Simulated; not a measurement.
## The vacancy V_Zn in ZnSe (F-43m) at charge 0

Aim: the structure, spin and electronic states of V_Zn in ZnSe (F-43m) with charge 0. The model is a cell of 54 host atoms with 1 Zn taken out.

Program: an electronic-structure code. Level of theory: plane-wave PAW DFT, r2SCAN; relaxation and single points of a defect supercell. Results are calculated unless marked as measured.

### Step 1. Set-up

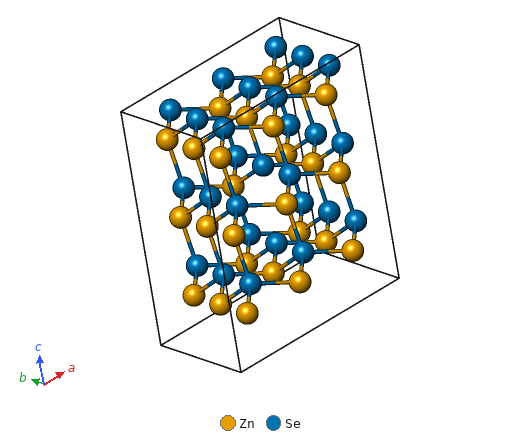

Start, viewed slightly off an axis; zinc orange, selenium blue.

The cell holds 53 atoms: 26 Zn and 27 Se. Cell: a = 12.017 Å, b = 12.017 Å, c = 12.017 Å, α = 60.0°, β = 60.0°, γ = 60.0°. It derives from ZnSe (space group F-43m). Nearest the centre at fractional (0.333, 0.667, 0.667): Se30 at 2.45 Å, Se34 at 2.45 Å, Se35 at 2.45 Å, Se18 at 2.45 Å, Zn50 at 4.01 Å, Zn46 at 4.01 Å, Zn52 at 4.01 Å, Zn29 at 4.01 Å.

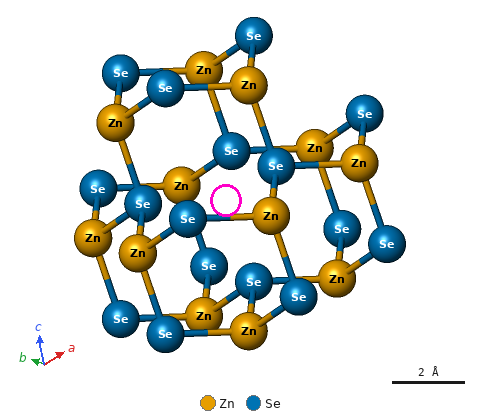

The atoms within 5 Å of the centre. A ring marks the centre wherever it is empty.

The host's dielectric constants go in as inputs: 7.48 for the electrons alone, 10.54 with the ions, computed on the host (DFPT, PBEsol, on the r2SCAN cell), and a cell off the functional's own equilibrium shifts the ionic part.

The cell's shortest repeat is 12.0 Å.

### Step 2. Relaxation, r2SCAN

Each atom starts 0.05 Å or so off its site in a random direction: a symmetric start keeps its symmetry, and would miss off-centre moves and Jahn–Teller distortions. Forces are taken at one point at (¼, ¼, ¼).

A first try with fixed occupations did not converge (100 cycles in all, 10 s). This run has a Fermi–Dirac width of 0.01 eV.

File q0.relax_smeared/input.yaml:

```yaml
crystal:
  lattice:
    - [0.0, 8.4973275, 8.4973275]
    - [8.4973275, 0.0, 8.4973275]
    - [8.4973275, 8.4973275, 0.0]
  atoms:
    - { symbol: Zn, position: [0.0, 0.0, 0.0] }
    - { symbol: Se, position: [0.08333333, 0.08333333, 0.08333333] }
    - { symbol: Zn, position: [0.0, 0.0, 0.33333333] }
    - { symbol: Se, position: [0.08333333, 0.08333333, 0.41666667] }
    - { symbol: Zn, position: [0.0, 0.0, 0.66666667] }
    - { symbol: Se, position: [0.08333333, 0.08333333, 0.75] }
    - { symbol: Zn, position: [0.0, 0.33333333, 0.0] }
    - { symbol: Se, position: [0.08333333, 0.41666667, 0.08333333] }
    - { symbol: Zn, position: [0.0, 0.33333333, 0.33333333] }
    - { symbol: Se, position: [0.08333333, 0.41666667, 0.41666667] }
    - { symbol: Zn, position: [0.0, 0.33333333, 0.66666667] }
    - { symbol: Se, position: [0.08333333, 0.41666667, 0.75] }
    - { symbol: Zn, position: [0.0, 0.66666667, 0.0] }
    - { symbol: Se, position: [0.08333333, 0.75, 0.08333333] }
    - { symbol: Zn, position: [0.0, 0.66666667, 0.33333333] }
    - { symbol: Se, position: [0.08333333, 0.75, 0.41666667] }
    - { symbol: Zn, position: [0.0, 0.66666667, 0.66666667] }
    - { symbol: Se, position: [0.08333333, 0.75, 0.75] }
    - { symbol: Zn, position: [0.33333333, 0.0, 0.0] }
    - { symbol: Se, position: [0.41666667, 0.08333333, 0.08333333] }
    - { symbol: Zn, position: [0.33333333, 0.0, 0.33333333] }
    - { symbol: Se, position: [0.41666667, 0.08333333, 0.41666667] }
    - { symbol: Zn, position: [0.33333333, 0.0, 0.66666667] }
    - { symbol: Se, position: [0.41666667, 0.08333333, 0.75] }
    - { symbol: Zn, position: [0.33333333, 0.33333333, 0.0] }
    - { symbol: Se, position: [0.41666667, 0.41666667, 0.08333333] }
    - { symbol: Zn, position: [0.33333333, 0.33333333, 0.33333333] }
    - { symbol: Se, position: [0.41666667, 0.41666667, 0.41666667] }
    - { symbol: Zn, position: [0.33333333, 0.33333333, 0.66666667] }
    - { symbol: Se, position: [0.41666667, 0.41666667, 0.75] }
    - { symbol: Zn, position: [0.33333333, 0.66666667, 0.0] }
    - { symbol: Se, position: [0.41666667, 0.75, 0.08333333] }
    - { symbol: Zn, position: [0.33333333, 0.66666667, 0.33333333] }
    - { symbol: Se, position: [0.41666667, 0.75, 0.41666667] }
    - { symbol: Se, position: [0.41666667, 0.75, 0.75] }
    - { symbol: Zn, position: [0.66666667, 0.0, 0.0] }
    - { symbol: Se, position: [0.75, 0.08333333, 0.08333333] }
    - { symbol: Zn, position: [0.66666667, 0.0, 0.33333333] }
    - { symbol: Se, position: [0.75, 0.08333333, 0.41666667] }
    - { symbol: Zn, position: [0.66666667, 0.0, 0.66666667] }
    - { symbol: Se, position: [0.75, 0.08333333, 0.75] }
    - { symbol: Zn, position: [0.66666667, 0.33333333, 0.0] }
    - { symbol: Se, position: [0.75, 0.41666667, 0.08333333] }
    - { symbol: Zn, position: [0.66666667, 0.33333333, 0.33333333] }
    - { symbol: Se, position: [0.75, 0.41666667, 0.41666667] }
    - { symbol: Zn, position: [0.66666667, 0.33333333, 0.66666667] }
    - { symbol: Se, position: [0.75, 0.41666667, 0.75] }
    - { symbol: Zn, position: [0.66666667, 0.66666667, 0.0] }
    - { symbol: Se, position: [0.75, 0.75, 0.08333333] }
    - { symbol: Zn, position: [0.66666667, 0.66666667, 0.33333333] }
    - { symbol: Se, position: [0.75, 0.75, 0.41666667] }
    - { symbol: Zn, position: [0.66666667, 0.66666667, 0.66666667] }
    - { symbol: Se, position: [0.75, 0.75, 0.75] }
  host:
    repeats: [3, 3, 3]
    atoms:
      - { symbol: Zn, position: [0.0, 0.0, 0.0] }
      - { symbol: Se, position: [0.25, 0.25, 0.25] }
basis:
  ecutwfc: 500
  xc_grid: 2
hamiltonian:
  xc: r2scan
  pseudopotentials: { kind: paw, paw: { folder: soft_1 } }
kpoints:
  mp_grid: { grid: [1, 1, 1], shift: [0.25, 0.25, 0.25] }
scf:
  occupations: { method: fermi_dirac, width: 0.01 }
  max_iter: 100
output:
  forces: true
  charged_corrections:
    epsilon: 7.48
    static_epsilon: 10.54
    defect_position: [0.333333, 0.666667, 0.666667]
relax:
  f_tol: 0.02
  max_steps: 80
  random_displacement: { amplitude: 0.05, seed: 4559 }
checkpoint:
  write: "../q0.relax_smeared.run"
  compress: false
  write_wavefunctions: true
  write_every: 100000
```

Launch:

```
> dft run input.yaml --threads 6 --pin off --max-ram 37683MiB --backend cuda --events-out ev --progress --plain --runs-dir out
```

Numbers of over 12 decimals in the logs are rounded to 6 here.

The program printed:

```text
[... repeated set-up lines and file paths are left out, and long positions are rounded to six places ...]
Engine: dft, x86_64-unknown-linux-gnu
Pseudopotentials: kind: paw
Pseudopotential: Zn, paw, valence charge 12, recommended cutoff 500 eV (meta_gga), soft_1/Zn.paw
Pseudopotential: Se, paw, valence charge 16, recommended cutoff 500 eV (meta_gga), soft_1/Se.paw
Functional definition: r2SCAN
  parameter k0 = 0.174
  parameter k1 = 0.065
  parameter a1 = 4.9479
  exchange = r2scan_x(k0 = k0, k1 = k1, a1 = a1)
  correlation = r2scan_c
device memory: the entry about to start is reckoned to put 6.6 GiB on a device that reports 78.6 GiB free
GPU FFT provider: cuFFT
GPU libraries: cuBLAS 13.8.2, cuFFT 12.4.0, cuSOLVER 12.3.4
Crystal: 53 atoms, lattice volume = 1227.092 Å³
Basis set: ecut = 500 eV, 30923 PW (Γ), exchange–correlation on 180×180×180 points (8 copies of the dense FFT grid, shifted against one another)
Bands: 447, of which v1, the nominal top of the filled ones, is band 372 counted from 1 (371 counted from 0)
Symmetry: 1 space group operations
k-points: 1
Non-local potential: Zn, projectors of the file, l = 0: 2, l = 1: 2, l = 2: 3, l = 3: 1
Non-local potential: Se, projectors of the file, l = 0: 2, l = 1: 2, l = 2: 3, l = 3: 1
PAW form: soft (Blöchl's): semilocal exchange-correlation on the pseudo side does not see the compensation charge
PAW frozen core: Zn, regenerated for the run's functional (the file was generated under x = pbe(κ = 0.804, μ = 0.219515), c = pbe(β = 0.066725))
PAW frozen core: Se, regenerated for the run's functional (the file was generated under x = pbe(κ = 0.804, μ = 0.219515), c = pbe(β = 0.066725))
PAW one-centre angular grid: Zn, 590 points (default); XC on 160 Gauss nodes
PAW one-centre angular grid: Se, 590 points (default); XC on 160 Gauss nodes
Initial density: superposition of atomic densities (chi_scale 0.1, normalization cell, long waves kept (reshape's long-wave potential 0.18 eV rms))
Initial wavefunctions: pseudopotential atomic-orbital guess
GPU buffer pool allocated for 729000 grid points (all kernels)
GPU transforms: local potential and band sums: pruned to the plane-wave sphere, on 90×90×90
Functional: x = r2scan, c = r2scan; τ floored in thin density (d = 2e-4 eV/Å³)
SCF iter   1: F=—  HF=-234424.589515 eV  |F-HF|=—  |Δ(HF+E_count)|=         —  Δρ=7.20e-2  dr2=3.76e1  dr2_τ=1.79e-1  ethr=3.10e-3  ⟨swp⟩=5.0  Hψ=1642  notcnv=0  defer=50
preconditioner: auto → LDOS  [insulator: Δε(μ)=0.045 eV  Ē_g=12.585 eV  σ=0.010 eV  W_gap=0.81  n_scr=330 (ndim 8)  ℏωp=23.1 eV  f_vac=0.064  D(μ)=34.96/eV (n_scr^D=258)  ε∞_Penn≈4.4  β→1.0]
SCF iter   2: F=—  HF=-234432.417377 eV  |F-HF|=—  |Δ(HF+E_count)|=    7.83e0  Δρ=8.31e-2  dr2=4.93e1  dr2_τ=1.95e-1  ethr=3.10e-3  ⟨swp⟩=3.0  Hψ=861  notcnv=0  defer=66
SCF iter   3: F=—  HF=-234416.162167 eV  |F-HF|=—  |Δ(HF+E_count)|=    1.63e1  Δρ=1.14e-2  dr2=2.49e0  dr2_τ=1.71e-2  ethr=3.10e-3  ⟨swp⟩=2.0  Hψ=734  notcnv=0  defer=66
SCF iter   4: F=—  HF=-234415.918801 eV  |F-HF|=—  |Δ(HF+E_count)|=   2.43e-1  Δρ=7.64e-3  dr2=1.47e0  dr2_τ=6.51e-3  ethr=3.35e-4  ⟨swp⟩=3.0  Hψ=734  notcnv=0  defer=66
SCF iter   5: F=—  HF=-234415.966749 eV  |F-HF|=—  |Δ(HF+E_count)|=   4.79e-2  Δρ=6.79e-3  dr2=1.18e0  dr2_τ=2.88e-3  ethr=1.97e-4  ⟨swp⟩=3.0  Hψ=491  notcnv=0  defer=66
SCF iter   6: F=—  HF=-234415.945282 eV  |F-HF|=—  |Δ(HF+E_count)|=   2.15e-2  Δρ=6.11e-3  dr2=8.43e-1  dr2_τ=1.63e-3  ethr=1.58e-4  ⟨swp⟩=3.0  Hψ=601  notcnv=0  defer=66
SCF iter   7: F=—  HF=-234415.893185 eV  |F-HF|=—  |Δ(HF+E_count)|=   5.21e-2  Δρ=4.05e-3  dr2=4.75e-1  dr2_τ=5.74e-4  ethr=1.13e-4  ⟨swp⟩=2.0  Hψ=523  notcnv=0  defer=66
SCF iter   8: F=—  HF=-234415.879292 eV  |F-HF|=—  |Δ(HF+E_count)|=   1.39e-2  Δρ=2.78e-3  dr2=2.75e-1  dr2_τ=3.31e-4  ethr=6.38e-5  ⟨swp⟩=2.0  Hψ=604  notcnv=0  defer=66
SCF iter   9: F=—  HF=-234415.865454 eV  |F-HF|=—  |Δ(HF+E_count)|=   1.38e-2  Δρ=2.17e-3  dr2=1.97e-1  dr2_τ=1.68e-4  ethr=3.70e-5  ⟨swp⟩=2.0  Hψ=568  notcnv=0  defer=66
SCF iter  10: F=—  HF=-234415.859289 eV  |F-HF|=—  |Δ(HF+E_count)|=   6.17e-3  Δρ=1.77e-3  dr2=1.35e-1  dr2_τ=1.76e-4  ethr=2.64e-5  ⟨swp⟩=2.0  Hψ=389  notcnv=0  defer=66
SCF iter  11: F=—  HF=-234415.849908 eV  |F-HF|=—  |Δ(HF+E_count)|=   9.38e-3  Δρ=1.33e-3  dr2=7.17e-2  dr2_τ=8.28e-5  ethr=1.81e-5  ⟨swp⟩=3.0  Hψ=605  notcnv=0  defer=66
SCF iter  12: F=—  HF=-234415.840318 eV  |F-HF|=—  |Δ(HF+E_count)|=   9.59e-3  Δρ=1.05e-3  dr2=4.81e-2  dr2_τ=4.61e-5  ethr=9.64e-6  ⟨swp⟩=2.0  Hψ=523  notcnv=0  defer=66
SCF iter  13: F=—  HF=-234415.836959 eV  |F-HF|=—  |Δ(HF+E_count)|=   3.36e-3  Δρ=7.87e-4  dr2=2.32e-2  dr2_τ=3.59e-5  ethr=6.46e-6  ⟨swp⟩=3.0  Hψ=495  notcnv=0  defer=66
SCF iter  14: F=—  HF=-234415.835559 eV  |F-HF|=—  |Δ(HF+E_count)|=   1.40e-3  Δρ=5.57e-4  dr2=1.30e-2  dr2_τ=1.57e-5  ethr=3.12e-6  ⟨swp⟩=3.0  Hψ=510  notcnv=0  defer=66
SCF iter  15: F=—  HF=-234415.835947 eV  |F-HF|=—  |Δ(HF+E_count)|=   3.87e-4  Δρ=4.73e-4  dr2=7.95e-3  dr2_τ=1.40e-5  ethr=1.74e-6  ⟨swp⟩=3.0  Hψ=485  notcnv=0  defer=66
SCF iter  16: F=—  HF=-234415.832529 eV  |F-HF|=—  |Δ(HF+E_count)|=   3.42e-3  Δρ=3.28e-4  dr2=3.18e-3  dr2_τ=5.22e-6  ethr=1.07e-6  ⟨swp⟩=2.0  Hψ=558  notcnv=0  defer=66
SCF iter  17: F=—  HF=-234415.832207 eV  |F-HF|=—  |Δ(HF+E_count)|=   3.21e-4  Δρ=2.42e-4  dr2=1.71e-3  dr2_τ=2.79e-6  ethr=4.27e-7  ⟨swp⟩=2.0  Hψ=397  notcnv=0  defer=66
SCF iter  18: F=—  HF=-234415.832029 eV  |F-HF|=—  |Δ(HF+E_count)|=   1.78e-4  Δρ=1.96e-4  dr2=8.88e-4  dr2_τ=2.59e-6  ethr=2.29e-7  ⟨swp⟩=2.0  Hψ=588  notcnv=0  defer=66
SCF iter  19: F=—  HF=-234415.831895 eV  |F-HF|=—  |Δ(HF+E_count)|=   1.34e-4  Δρ=1.02e-4  dr2=3.65e-4  dr2_τ=6.63e-7  ethr=1.19e-7  ⟨swp⟩=2.0  Hψ=585  notcnv=0  defer=66
SCF iter  20: F=—  HF=-234415.831865 eV  |F-HF|=—  |Δ(HF+E_count)|=   2.96e-5  Δρ=7.79e-5  dr2=1.98e-4  dr2_τ=3.51e-7  ethr=4.90e-8  ⟨swp⟩=2.0  Hψ=578  notcnv=0  defer=66
SCF iter  21: F=—  HF=-234415.831847 eV  |F-HF|=—  |Δ(HF+E_count)|=   1.88e-5  Δρ=5.43e-5  dr2=1.08e-4  dr2_τ=1.70e-7  ethr=2.66e-8  ⟨swp⟩=2.0  Hψ=581  notcnv=0  defer=66
SCF iter  22: F=—  HF=-234415.831839 eV  |F-HF|=—  |Δ(HF+E_count)|=   7.23e-6  Δρ=4.30e-5  dr2=7.62e-5  dr2_τ=1.03e-7  ethr=1.45e-8  ⟨swp⟩=2.0  Hψ=476  notcnv=0  defer=66
SCF iter  23: F=—  HF=-234415.831833 eV  |F-HF|=—  |Δ(HF+E_count)|=   6.89e-6  Δρ=3.69e-5  dr2=4.74e-5  dr2_τ=6.49e-8  ethr=1.02e-8  ⟨swp⟩=2.0  Hψ=475  notcnv=0  defer=66
SCF iter  24: F=—  HF=-234415.831827 eV  |F-HF|=—  |Δ(HF+E_count)|=   5.51e-6  Δρ=2.40e-5  dr2=2.36e-5  dr2_τ=3.74e-8  ethr=6.37e-9  ⟨swp⟩=2.0  Hψ=475  notcnv=0  defer=66
[...]
SCF iter   5: F=—  HF=-234416.567650 eV  |F-HF|=—  |Δ(HF+E_count)|=   5.51e-4  Δρ=9.52e-4  dr2=3.85e-2  dr2_τ=3.91e-5  ethr=8.52e-6  ⟨swp⟩=2.0  Hψ=387  notcnv=0  defer=66
SCF iter   6: F=—  HF=-234416.567152 eV  |F-HF|=—  |Δ(HF+E_count)|=   4.98e-4  Δρ=4.90e-4  dr2=1.00e-2  dr2_τ=2.18e-5  ethr=5.17e-6  ⟨swp⟩=2.0  Hψ=388  notcnv=0  defer=66
SCF iter   7: F=—  HF=-234416.567762 eV  |F-HF|=—  |Δ(HF+E_count)|=   6.10e-4  Δρ=2.25e-4  dr2=1.54e-3  dr2_τ=5.03e-6  ethr=1.35e-6  ⟨swp⟩=2.0  Hψ=533  notcnv=0  defer=66
SCF iter   8: F=—  HF=-234416.561031 eV  |F-HF|=—  |Δ(HF+E_count)|=   6.73e-3  Δρ=1.49e-4  dr2=9.45e-4  dr2_τ=1.04e-6  ethr=2.07e-7  ⟨swp⟩=2.0  Hψ=384  notcnv=0  defer=66
SCF iter   9: F=—  HF=-234416.562322 eV  |F-HF|=—  |Δ(HF+E_count)|=   1.29e-3  Δρ=1.27e-4  dr2=6.84e-4  dr2_τ=5.11e-7  ethr=1.27e-7  ⟨swp⟩=1.0  Hψ=381  notcnv=0  defer=66
SCF iter  10: F=—  HF=-234416.560893 eV  |F-HF|=—  |Δ(HF+E_count)|=   1.43e-3  Δρ=9.32e-5  dr2=2.80e-4  dr2_τ=7.55e-7  ethr=9.20e-8  ⟨swp⟩=2.0  Hψ=503  notcnv=0  defer=66
SCF iter  11: F=—  HF=-234416.560863 eV  |F-HF|=—  |Δ(HF+E_count)|=   3.10e-5  Δρ=6.50e-5  dr2=1.36e-4  dr2_τ=4.02e-7  ethr=3.76e-8  ⟨swp⟩=2.0  Hψ=639  notcnv=0  defer=66
SCF iter  12: F=—  HF=-234416.560850 eV  |F-HF|=—  |Δ(HF+E_count)|=   1.23e-5  Δρ=4.34e-5  dr2=6.46e-5  dr2_τ=8.14e-8  ethr=1.83e-8  ⟨swp⟩=2.0  Hψ=436  notcnv=0  defer=66
SCF iter  13: F=—  HF=-234416.562645 eV  |F-HF|=—  |Δ(HF+E_count)|=   1.80e-3  Δρ=3.43e-5  dr2=4.17e-5  dr2_τ=7.09e-8  ethr=8.68e-9  ⟨swp⟩=2.0  Hψ=690  notcnv=0  defer=66
SCF iter  14: F=—  HF=-234416.562640 eV  |F-HF|=—  |Δ(HF+E_count)|=   5.26e-6  Δρ=2.68e-5  dr2=2.46e-5  dr2_τ=5.63e-8  ethr=5.61e-9  ⟨swp⟩=2.0  Hψ=635  notcnv=0  defer=66
SCF iter  15: F=—  HF=-234416.562637 eV  |F-HF|=—  |Δ(HF+E_count)|=   2.68e-6  Δρ=1.89e-5  dr2=1.08e-5  dr2_τ=1.82e-8  ethr=3.30e-9  ⟨swp⟩=2.0  Hψ=586  notcnv=0  defer=66
SCF iter  16: F=—  HF=-234416.562636 eV  |F-HF|=—  |Δ(HF+E_count)|=   1.33e-6  Δρ=1.47e-5  dr2=6.89e-6  dr2_τ=1.20e-8  ethr=1.45e-9  ⟨swp⟩=2.0  Hψ=594  notcnv=0  defer=66
SCF iter  17: F=—  HF=-234416.562635 eV  |F-HF|=—  |Δ(HF+E_count)|=   6.68e-7  Δρ=1.02e-5  dr2=3.07e-6  dr2_τ=6.34e-9  ethr=9.27e-10  ⟨swp⟩=2.0  Hψ=533  notcnv=0  defer=66
SCF iter  18: F=—  HF=-234416.562635 eV  |F-HF|=—  |Δ(HF+E_count)|=   3.70e-7  Δρ=8.12e-6  dr2=1.59e-6  dr2_τ=4.36e-9  ethr=4.13e-10  ⟨swp⟩=2.0  Hψ=559  notcnv=0  defer=66
SCF iter  19: F=—  HF=-234416.562635 eV  |F-HF|=—  |Δ(HF+E_count)|=   2.46e-7  Δρ=4.81e-6  dr2=7.37e-7  dr2_τ=1.91e-9  ethr=2.14e-10  ⟨swp⟩=2.0  Hψ=593  notcnv=0  defer=66
SCF iter  20: F=—  HF=-234416.562635 eV  |F-HF|=—  |Δ(HF+E_count)|=   5.54e-8  Δρ=2.91e-6  dr2=2.69e-7  dr2_τ=5.32e-10  ethr=9.91e-11  ⟨swp⟩=2.0  Hψ=594  notcnv=0  defer=66
SCF iter  21: F=—  HF=-234416.562635 eV  |F-HF|=—  |Δ(HF+E_count)|=   2.08e-8  Δρ=2.55e-6  dr2=1.93e-7  dr2_τ=3.07e-10  ethr=3.62e-11  ⟨swp⟩=2.0  Hψ=558  notcnv=0  defer=66
SCF iter  22: F=—  HF=-234416.562635 eV  |F-HF|=—  |Δ(HF+E_count)|=   1.61e-8  Δρ=1.81e-6  dr2=1.27e-7  dr2_τ=1.61e-10  ethr=2.59e-11  ⟨swp⟩=2.0  Hψ=555  notcnv=0  defer=66
SCF iter  23: F=-234416.562635 eV  HF=-234416.562635 eV  |F-HF|=5.48e-8  |Δ(HF+E_count)|=   1.64e-8  Δρ=1.35e-6  dr2=6.01e-8  dr2_τ=1.43e-10  ethr=1.34e-11  ⟨swp⟩=3.0  Hψ=1197  notcnv=0
SCF 7 converged in 23 iterations: F = -234416.562635 eV  dr2 = 6.01e-8
relax step   7: F+E_penalty+E_count = -234416.56263466 eV  Δ(F+E_penalty+E_count) = -1.331e-3 eV  max|allowed force component| = 5.696e-3 eV/Å  Δτ_max = 0.0199 Å  (23 SCF iters, accepted)
NSCF: frozen V_eff on 1 k-points
the band table was solved once a step of the walk had ended and its energy, with any forces and stress, was formed, with the checks that follow a solve (1948 applications of the Hamiltonian). They found nothing against the state; [...]
iter 1 solved again at ethr=8.04e-12 eV; its pass at ethr=3.10e-3 eV (dr2=5.98e-8 eV) is discarded
SCF iter   1: F=—  HF=-234416.562635 eV  |F-HF|=—  |Δ(HF+E_count)|=         —  Δρ=1.35e-6  dr2=6.00e-8  dr2_τ=1.43e-10  ethr=8.04e-12  ⟨swp⟩=2.0  Hψ=1479  notcnv=0
SCF iter   2: F=-234416.562635 eV  HF=-234416.562635 eV  |F-HF|=4.02e-8  |Δ(HF+E_count)|=   1.34e-9  Δρ=1.17e-6  dr2=4.25e-8  dr2_τ=1.03e-10  ethr=8.04e-12  ⟨swp⟩=3.0  Hψ=1196  notcnv=0
SCF 8 converged in 2 iterations: F = -234416.562635 eV  dr2 = 4.25e-8
NSCF: frozen V_eff on 1 k-points
the band table was solved once a step of the walk had ended and its energy, with any forces and stress, was formed, with the checks that follow a solve (1613 applications of the Hamiltonian). They found nothing against the state; [...]
SCF converged after 2 iterations
Free energy (F): -234416.562635 eV
Harris-Foulkes:  -234416.562635 eV  (|F-HF|=4.02e-8)
Internal energy: -234416.534909 eV  (E = F + TS)
E sigma→0 (E₀):  -234416.548772 eV
Entropy (-TS):   -0.027726 eV (-0.523 meV/atom)
Fermi energy:    6.095748 eV
--- Per-component energies (eV) ---
  E_band       = -11109.103973
  E_kinetic    = 6794.330768
  E_local      = -129718.074377  (includes V_loc(G=0)·N_el)
  E_nonlocal   = 11931.255317
  E_hartree    = 60194.108032
  E_xc         = -3992.760957
  E_vxc        = -3947.776416  (∫ρ·V_xc dr)
  E_paw        = -107655.666877  (= ΣΔE_a)
  E_vpaw       = -16754.331732  (= ΣTr[D̂ρ^β])
  E_aug_tail   = 0.001836  (compensation charges beyond the density's cutoff)
  E_vtau       = 197.275810  (kinetic-family band-sum trace: ∫τ·v_τ [+ j·A + Jᵃ·Aᵃ] dr)
  E_ewald      = -71917.332091
  E_core_change = -52.396559  (= ΣΔE_core)
  E_smearing   = -0.027726  (= −TS)
  E_closure    = 0.000000  (closes the sum)
  Σ components = -234416.562635   (vs F -234416.562635, Δ=0.00e0)
--- Forces (eV/Å), atoms counted from 1 ---
  atom   1  Zn     0.00097264    -0.00071265    -0.00007277
  atom   2  Se    -0.00167646     0.00083891    -0.00009737
  [... 14 atoms left out ...]
  atom  17  Zn    -0.00242244     0.00166782     0.00148116
  atom  18  Se    -0.00467507    -0.00122908    -0.00245585
  [... 10 atoms left out ...]
  atom  29  Zn     0.00330360    -0.00355359     0.00138866
  atom  30  Se     0.00045135    -0.00341758    -0.00209898
  [... 2 atoms left out ...]
  atom  33  Zn     0.00097122    -0.00139325    -0.00418468
  atom  34  Se     0.00058107     0.00027122    -0.00073909
  atom  35  Se    -0.00259011    -0.00410432     0.00077356
  [... 10 atoms left out ...]
  atom  46  Zn     0.00121033     0.00144704     0.00184985
  [... 3 atoms left out ...]
  atom  50  Zn     0.00040947     0.00233388     0.00027263
  [... 1 atom left out ...]
  atom  52  Zn     0.00341173    -0.00020978    -0.00028210
  [... 1 atom left out ...]
  max |Σ_I F_I| component: 1.58e-4 eV/Å
--- Band table (eV) ---
  k-point 0: bands = ["-41.6999", "-41.6998", "-41.6998", "-41.6954", [... 439 left out ...] "14.1334", "14.1402", "14.1404", "14.2406"]
--- Relaxed structure (7 steps of the walk, 6 accepted, 0 SCFs on fresh bases) ---
  F+E_penalty+E_count = -234416.56263466 eV   max|allowed force component| = 5.696e-3 eV/Å
  atoms:
    - { symbol: Zn, position: [0.001184, -0.000856, -0.000818] }
    - { symbol: Se, position: [0.083393, 0.083060, 0.083064] }
    [... 14 atoms left out ...]
    - { symbol: Zn, position: [0.000367, 0.669574, 0.669631] }
    - { symbol: Se, position: [0.087251, 0.748320, 0.748365] }
    [... 10 atoms left out ...]
    - { symbol: Zn, position: [0.336419, 0.333431, 0.669615] }
    - { symbol: Se, position: [0.415164, 0.420332, 0.748323] }
    [... 2 atoms left out ...]
    - { symbol: Zn, position: [0.336432, 0.669556, 0.333607] }
    - { symbol: Se, position: [0.415058, 0.748287, 0.420546] }
    - { symbol: Se, position: [0.408804, 0.741877, 0.742060] }
    [... 10 atoms left out ...]
    - { symbol: Zn, position: [0.661122, 0.335410, 0.669321] }
    [... 3 atoms left out ...]
    - { symbol: Zn, position: [0.661012, 0.669366, 0.335500] }
    [... 1 atom left out ...]
    - { symbol: Zn, position: [0.653417, 0.671419, 0.671498] }
    [... 1 atom left out ...]
```

It took 21 s on 1 × NVIDIA H100 80GB HBM3 with 6 threads of AMD EPYC 7R13 (Zen 3), shared host; peak memory 2.3 GiB.

(Continued in part 2 of 2.)

[Logs are printed without paths, hosts, clocks, repeated set-up lines and the standing remarks that a program may print on its own settings, such as how far it seeks lower states.]

[Hosts, paths, dates, database ids (printed as entryN), source tags and the programs' standing remarks are cut or masked in the printed files.]

[A defect's name tells the site on which it was built; relaxed atoms can leave that site.]

[For some hosts the program warned that the k-mesh of the response run may be too coarse for force constants and the static dielectric constant; such warnings are not shown here.]
